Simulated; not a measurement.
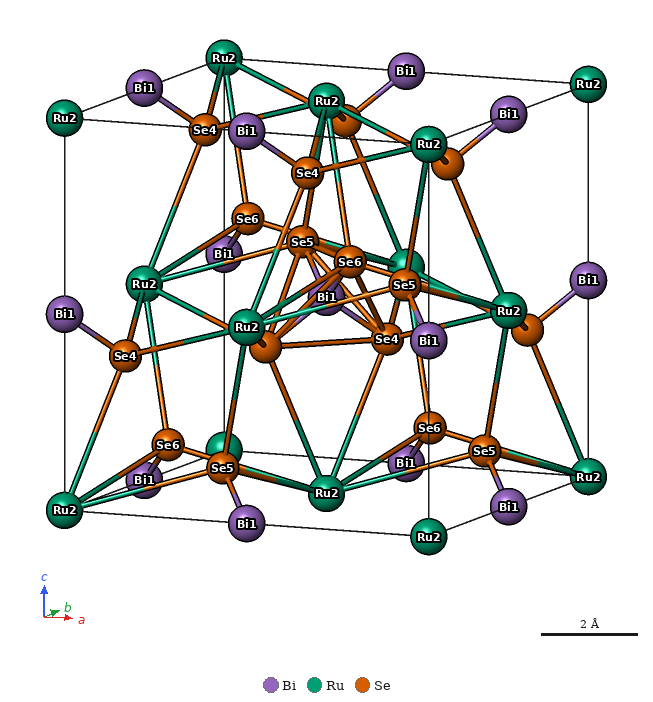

**Figure 1.** The input geometry (ball-and-stick view of the cell 4 times as large as that of the calculation, set on its symmetry axes, seen slightly off an axis; atoms are numbered from 1 in the order of the input). An atom can appear more than once, as a periodic image.

**Run report: BiRuSe4, geometry relaxation (part 1 of 3)**

The run: geometry relaxation of BiRuSe4 (6 atoms in the cell). Method and program: DFT PBE, scalar-relativistic, plane waves, PAW, spin-polarised.

The structure was made by a generator, so it may or may not be a known phase. Figures and captions count atoms from 1; the log counts them from 0 in places.

### The input
```yaml
crystal:
  lattice:
    - [0.0, 4.18297243, 4.18297243]
    - [4.18297243, 0.0, 4.18297243]
    - [4.18297243, 4.18297243, 0.0]
  atoms:
    - { symbol: Bi, position: [0.5, 0.5, 0.5] }
    - { symbol: Ru, position: [0.0, 0.0, 0.0], spin: 1.0 }
    - { symbol: Se, position: [0.61632971, 0.61632971, 0.15101087] }
    - { symbol: Se, position: [0.15101087, 0.61632971, 0.61632971] }
    - { symbol: Se, position: [0.61632971, 0.15101087, 0.61632971] }
    - { symbol: Se, position: [0.61632971, 0.61632971, 0.61632971] }
basis:
  ecutwfc: 420
kpoints:
  mp_grid: { grid: [4, 4, 4] }
hamiltonian:
  xc: pbe
scf:
  occupations: { method: gaussian, width: 0.1 }
  lower_state_search: "off"
output:
  forces: true
  stress: true
  eigenvalues: true
  populations: true
magnetization:
  spin_polarized: true
relax:
  adjacent_minimum: "off"
  f_tol: 0.04
  max_steps: 70
  cell: { stress_tol: 0.4 }
```

Run on 1 thread of AMD EPYC (Zen 5), 16 GiB of memory available, shared host.

Launch command:
```bash
dft run input.yaml --threads 1 --pin off --max-ram 2560MiB --backend cpu --events-out ev --progress --plain --runs-dir out
```

### Log
```
Engine: dft, x86_64-unknown-linux-gnu
Pseudopotentials: kind: paw
Pseudopotential: Bi, paw, valence charge 15, recommended cutoff 420 eV (normal), Bi.paw
Pseudopotential: Ru, paw, valence charge 16, recommended cutoff 420 eV (normal), Ru.paw
Pseudopotential: Se, paw, valence charge 16, recommended cutoff 420 eV (normal), Se.paw
Functional definition: PBE
  parameter kappa = 0.804
  parameter beta = 0.06672455060314922
  exchange = pbe_x(kappa = kappa, mu = beta*pi^2/3)
  correlation = pbe_c(beta = beta)
Crystal: 6 atoms, lattice volume = 146.381 Å³
Basis set: ecut = 420 eV, 2837 PW (Γ), exchange–correlation on 80×80×80 points (8 copies of the dense FFT grid, shifted against one another)
Bands: 58, of which v1, the nominal top of the filled ones, is band 48 counted from 1 (47 counted from 0)
Symmetry: 24 space group operations
Space group: F-43m (ITA 216), of the structure as read, at distance tolerance 5.3e-5 Å
Magnetic group: BNS 216.74 (UNI 1576), of the structure as read, at distance tolerance 5.3e-5 Å
k-points: 8 of 64 (time reversal used)
Non-local potential: Bi, projectors of the file, l = 0: 2, l = 1: 2, l = 2: 2, l = 3: 2
Non-local potential: Ru, projectors of the file, l = 0: 3, l = 1: 2, l = 2: 2, l = 3: 1
Non-local potential: Se, projectors of the file, l = 0: 2, l = 1: 2, l = 2: 3, l = 3: 1
PAW form: soft (Blöchl's): semilocal exchange-correlation on the pseudo side does not see the compensation charge
PAW one-centre angular grid: Bi, 590 points (default); XC on 64 Gauss nodes
PAW one-centre angular grid: Ru, 590 points (default); XC on 64 Gauss nodes
PAW one-centre angular grid: Se, 590 points (default); XC on 64 Gauss nodes
Initial density: superposition of atomic densities (chi_scale 0.1, normalization cell, long waves kept (reshape's long-wave potential 0.00 eV rms))
Starting moments: Σ|m| = 1 μB on 1 of 6 sites
Initial wavefunctions: pseudopotential atomic-orbital guess
Functional: x = pbe(κ = 0.804, μ = 0.2195149727645171), c = pbe(β = 0.06672455060314922)
SCF iter   1: F=—  HF=-40075.936233 eV  |F-HF|=—  |Δ(HF+E_count)|=         —  Δρ=7.86e-2 (↑3.73e-2 ↓7.86e-2)  dr2=3.09e1  dr2_m=1.78e0  M=3.643 μB ∫|m|=3.648 μB  β_m=1.00  ethr=3.10e-3  ⟨swp⟩=8.4  Hψ=4283  notcnv=0  defer=11
preconditioner: auto → Kerker (q_TF=auto, 2.539 Å⁻¹)  [metal: Δε(μ)=0.026 eV  Ē_g=9.726 eV  σ=0.100 eV  W_gap=0.14  n_scr=50 (ndim 8)  ℏωp=18.2 eV  f_vac=0.133  D(μ)=10.31/eV (n_scr^D=112)]
spin=Collinear: Kerker preconditioning applied to the charge; magnetization (m = ρ↑ − ρ↓) channel mixes plain (no charge-response kernel on spin).
SCF iter   2: F=—  HF=-40073.537723 eV  |F-HF|=—  |Δ(HF+E_count)|=    2.40e0  Δρ=2.46e-2 (↑2.26e-2 ↓2.46e-2)  dr2=4.98e0  dr2_m=1.37e-2  M=3.504 μB ∫|m|=3.619 μB  β_m=1.00  ethr=3.10e-3  ⟨swp⟩=3.8  Hψ=2056  notcnv=0  defer=49
SCF iter   3: F=—  HF=-40073.418409 eV  |F-HF|=—  |Δ(HF+E_count)|=   1.19e-1  Δρ=3.78e-2 (↑1.19e-2 ↓3.78e-2)  dr2=3.85e0  dr2_m=4.94e-1  M=2.335 μB ∫|m|=2.433 μB  β_m=0.30  ethr=3.10e-3  ⟨swp⟩=2.4  Hψ=1148  notcnv=0  defer=52
SCF iter   4: F=—  HF=-40075.924798 eV  |F-HF|=—  |Δ(HF+E_count)|=    2.51e0  Δρ=6.12e-2 (↑2.96e-2 ↓6.12e-2)  dr2=2.83e1  dr2_m=5.52e-1  M=4.969 μB ∫|m|=4.977 μB  β_m=1.00  ethr=3.10e-3  ⟨swp⟩=3.3  Hψ=2003  notcnv=0  defer=59
SCF iter   5: F=—  HF=-40073.136934 eV  |F-HF|=—  |Δ(HF+E_count)|=    2.79e0  Δρ=2.61e-2 (↑2.61e-2 ↓2.03e-2)  dr2=8.53e0  dr2_m=2.07e-2  M=4.497 μB ∫|m|=4.539 μB  β_m=0.30  ethr=3.10e-3  ⟨swp⟩=3.2  Hψ=1571  notcnv=0  defer=74
SCF iter   6: F=—  HF=-40072.779045 eV  |F-HF|=—  |Δ(HF+E_count)|=   3.58e-1  Δρ=2.00e-2 (↑2.00e-2 ↓1.63e-2)  dr2=1.48e-1  dr2_m=4.34e-1  M=3.187 μB ∫|m|=3.404 μB  β_m=0.30  ethr=3.10e-3  ⟨swp⟩=2.1  Hψ=1117  notcnv=0  defer=68
SCF iter   7: F=—  HF=-40073.123936 eV  |F-HF|=—  |Δ(HF+E_count)|=   3.45e-1  Δρ=3.93e-2 (↑1.32e-2 ↓3.93e-2)  dr2=3.14e0  dr2_m=8.74e-1  M=2.414 μB ∫|m|=2.554 μB  β_m=0.30  ethr=1.56e-4  ⟨swp⟩=3.2  Hψ=1960  notcnv=0  defer=52
SCF iter   8: F=—  HF=-40073.194119 eV  |F-HF|=—  |Δ(HF+E_count)|=   7.02e-2  Δρ=2.70e-2 (↑8.28e-3 ↓2.70e-2)  dr2=1.92e0  dr2_m=3.82e-1  M=2.417 μB ∫|m|=2.571 μB  β_m=0.30  ethr=1.56e-4  ⟨swp⟩=2.3  Hψ=1554  notcnv=0  defer=58
SCF iter   9: F=—  HF=-40073.268157 eV  |F-HF|=—  |Δ(HF+E_count)|=   7.40e-2  Δρ=2.38e-2 (↑4.70e-3 ↓2.38e-2)  dr2=2.18e0  dr2_m=2.21e-1  M=2.340 μB ∫|m|=2.471 μB  β_m=0.30  ethr=1.56e-4  ⟨swp⟩=1.8  Hψ=1215  notcnv=0  defer=58
SCF iter  10: F=—  HF=-40073.180634 eV  |F-HF|=—  |Δ(HF+E_count)|=   8.75e-2  Δρ=8.93e-3 (↑2.38e-3 ↓8.93e-3)  dr2=3.72e-1  dr2_m=3.03e-2  M=2.535 μB ∫|m|=2.708 μB  β_m=1.00  ethr=1.56e-4  ⟨swp⟩=2.4  Hψ=1110  notcnv=0  defer=58
SCF iter  11: F=—  HF=-40073.169876 eV  |F-HF|=—  |Δ(HF+E_count)|=   1.08e-2  Δρ=3.49e-3 (↑3.49e-3 ↓1.50e-3)  dr2=1.09e-1  dr2_m=1.93e-3  M=2.540 μB ∫|m|=2.735 μB  β_m=1.00  ethr=1.56e-4  ⟨swp⟩=2.0  Hψ=1195  notcnv=0  defer=58
SCF iter  12: F=—  HF=-40073.210294 eV  |F-HF|=—  |Δ(HF+E_count)|=   4.04e-2  Δρ=1.52e-2 (↑2.74e-3 ↓1.52e-2)  dr2=9.41e-1  dr2_m=8.60e-2  M=2.997 μB ∫|m|=3.223 μB  β_m=1.00  ethr=1.15e-4  ⟨swp⟩=2.0  Hψ=1120  notcnv=0  defer=58
SCF iter  13: F=—  HF=-40073.169286 eV  |F-HF|=—  |Δ(HF+E_count)|=   4.10e-2  Δρ=4.71e-3 (↑4.71e-3 ↓3.32e-3)  dr2=2.44e-1  dr2_m=1.41e-3  M=2.924 μB ∫|m|=3.171 μB  β_m=0.30  ethr=1.15e-4  ⟨swp⟩=2.1  Hψ=1351  notcnv=0  defer=57
SCF iter  14: F=—  HF=-40073.164389 eV  |F-HF|=—  |Δ(HF+E_count)|=   4.90e-3  Δρ=6.76e-3 (↑3.32e-3 ↓6.76e-3)  dr2=6.24e-2  dr2_m=3.34e-2  M=2.670 μB ∫|m|=2.895 μB  β_m=0.30  ethr=1.15e-4  ⟨swp⟩=1.9  Hψ=963  notcnv=0  defer=57
SCF iter  15: F=—  HF=-40073.171086 eV  |F-HF|=—  |Δ(HF+E_count)|=   6.70e-3  Δρ=2.59e-3 (↑2.59e-3 ↓8.30e-4)  dr2=3.65e-2  dr2_m=1.73e-3  M=2.810 μB ∫|m|=3.037 μB  β_m=0.30  ethr=6.56e-5  ⟨swp⟩=2.0  Hψ=1042  notcnv=0  defer=57
Mixer restart at iter 15: flushing history
spin-set hold released at iteration 15 (site moments' squared step at or under half its running peak, from the soft ceiling on): the magnetisation degrees of freedom join the quasi-Newton model from the next iteration; the mixer history was flushed
SCF iter  16: F=—  HF=-40073.173038 eV  |F-HF|=—  |Δ(HF+E_count)|=   1.95e-3  Δρ=5.04e-3 (↑1.63e-3 ↓5.04e-3)  dr2=5.18e-2  dr2_m=1.42e-2  M=2.662 μB ∫|m|=2.879 μB  β_m=0.20  ethr=3.84e-5  ⟨swp⟩=1.9  Hψ=1134  notcnv=0  defer=57
SCF iter  17: F=—  HF=-40073.171919 eV  |F-HF|=—  |Δ(HF+E_count)|=   1.12e-3  Δρ=2.58e-3 (↑1.56e-3 ↓2.58e-3)  dr2=4.48e-3  dr2_m=5.65e-3  M=2.716 μB ∫|m|=2.935 μB  β_m=0.21  ethr=3.84e-5  ⟨swp⟩=1.6  Hψ=918  notcnv=0  defer=57
SCF iter  18: F=—  HF=-40073.173183 eV  |F-HF|=—  |Δ(HF+E_count)|=   1.26e-3  Δρ=1.19e-3 (↑1.19e-3 ↓1.15e-3)  dr2=8.92e-5  dr2_m=1.81e-3  M=2.733 μB ∫|m|=2.949 μB  β_m=0.54  ethr=4.71e-6  ⟨swp⟩=2.0  Hψ=1072  notcnv=0  defer=57
SCF iter  19: F=—  HF=-40073.174720 eV  |F-HF|=—  |Δ(HF+E_count)|=   1.54e-3  Δρ=3.95e-4 (↑8.57e-5 ↓3.95e-4)  dr2=5.77e-4  dr2_m=6.21e-5  M=2.710 μB ∫|m|=2.920 μB  β_m=0.61  ethr=9.39e-8  ⟨swp⟩=3.2  Hψ=1886  notcnv=0  defer=57
SCF iter  20: F=—  HF=-40073.174766 eV  |F-HF|=—  |Δ(HF+E_count)|=   4.57e-5  Δρ=1.14e-4 (↑3.30e-5 ↓1.14e-4)  dr2=3.22e-5  dr2_m=3.94e-6  M=2.716 μB ∫|m|=2.925 μB  β_m=0.81  ethr=9.39e-8  ⟨swp⟩=2.1  Hψ=1085  notcnv=0  defer=57
SCF iter  21: F=—  HF=-40073.174811 eV  |F-HF|=—  |Δ(HF+E_count)|=   4.53e-5  Δρ=6.88e-5 (↑1.54e-5 ↓6.88e-5)  dr2=4.02e-6  dr2_m=1.93e-6  M=2.717 μB ∫|m|=2.927 μB  β_m=0.90  ethr=3.39e-8  ⟨swp⟩=2.5  Hψ=1502  notcnv=0  defer=57
SCF iter  22: F=—  HF=-40073.174829 eV  |F-HF|=—  |Δ(HF+E_count)|=   1.76e-5  Δρ=4.89e-5 (↑1.04e-5 ↓4.89e-5)  dr2=4.82e-6  dr2_m=8.08e-7  M=2.715 μB ∫|m|=2.928 μB  β_m=0.95  ethr=4.23e-9  ⟨swp⟩=3.1  Hψ=1830  notcnv=0  defer=57
SCF iter  23: F=—  HF=-40073.174832 eV  |F-HF|=—  |Δ(HF+E_count)|=   3.37e-6  Δρ=2.18e-5 (↑1.18e-5 ↓2.18e-5)  dr2=1.03e-6  dr2_m=1.40e-7  M=2.713 μB ∫|m|=2.927 μB  β_m=0.98  ethr=4.23e-9  ⟨swp⟩=2.9  Hψ=1734  notcnv=0  defer=57
SCF iter  24: F=—  HF=-40073.174834 eV  |F-HF|=—  |Δ(HF+E_count)|=   1.51e-6  Δρ=5.94e-6 (↑4.18e-6 ↓5.94e-6)  dr2=2.07e-7  dr2_m=6.96e-9  M=2.712 μB ∫|m|=2.927 μB  β_m=0.99  ethr=1.09e-9  ⟨swp⟩=3.0  Hψ=1828  notcnv=0  defer=57
SCF iter  25: F=—  HF=-40073.174835 eV  |F-HF|=—  |Δ(HF+E_count)|=   8.68e-7  Δρ=5.73e-6 (↑2.05e-6 ↓5.73e-6)  dr2=1.32e-7  dr2_m=9.74e-9  M=2.711 μB ∫|m|=2.927 μB  β_m=0.99  ethr=1.05e-10  ⟨swp⟩=14.8  Hψ=4646  notcnv=0
iter 26 did not close the SCF: its close was put off until two iterations running show no level that it waits for move by more than its bar (scf_convergence_deferred on its scf_iter line)
SCF iter  26: F=-40073.174835 eV  HF=-40073.174835 eV  |F-HF|=3.15e-8  |Δ(HF+E_count)|=   1.75e-7  Δρ=2.53e-6 (↑1.10e-6 ↓2.53e-6)  dr2=2.54e-8  dr2_m=2.02e-9  M=2.711 μB ∫|m|=2.927 μB  β_m=1.00  ethr=1.05e-10  ⟨swp⟩=6.2  Hψ=3317  notcnv=0
SCF iter  27: F=-40073.174835 eV  HF=-40073.174835 eV  |F-HF|=2.29e-8  |Δ(HF+E_count)|=   4.38e-8  Δρ=2.42e-6 (↑8.99e-7 ↓2.42e-6)  dr2=3.85e-8  dr2_m=1.40e-9  M=2.711 μB ∫|m|=2.927 μB  ethr=2.68e-11  ⟨swp⟩=3.4  Hψ=3080  notcnv=0
SCF 1 converged in 27 iterations: F = -40073.174835 eV  dr2 = 3.85e-8
  greatest PAW one-centre occupation: 1.002 electrons in one spin orbital (limit 2), on the Ru atom at site 1 (counted from 0), in its partial waves of l = 0
relax step   1: F+E_penalty+E_count = -40073.17483498 eV  Δ(F+E_penalty+E_count) = +0.000e0 eV  max|allowed force component| = 4.089e1 eV/Å  Δτ_max = 0.0000 Å  P = +176.173 GPa  Ω = 146.381 Å³  (27 SCF iters, dr2 threshold 1.00e-7 eV, accepted)
Crystal: 6 atoms, lattice volume = 153.515 Å³
Basis set: ecut = 420 eV, 2975 PW (Γ), exchange–correlation on 80×80×80 points (8 copies of the dense FFT grid, shifted against one another)
Initial density: handed on by an earlier stage of this run
Starting moments: Σ|m| = 1 μB on 1 of 6 sites; this step starts from the density that it was given
Initial wavefunctions: those handed on with the density
iter 1 solved again at ethr=5.97e-4 eV; its pass at ethr=3.10e-3 eV (dr2=5.67e-1 eV) is discarded
```

The PBE cell relaxation behind this (6 atoms in its input) took 70 s on one thread of AMD EPYC 9R05 (Zen 5). The machine was shared, and the program was a development build.
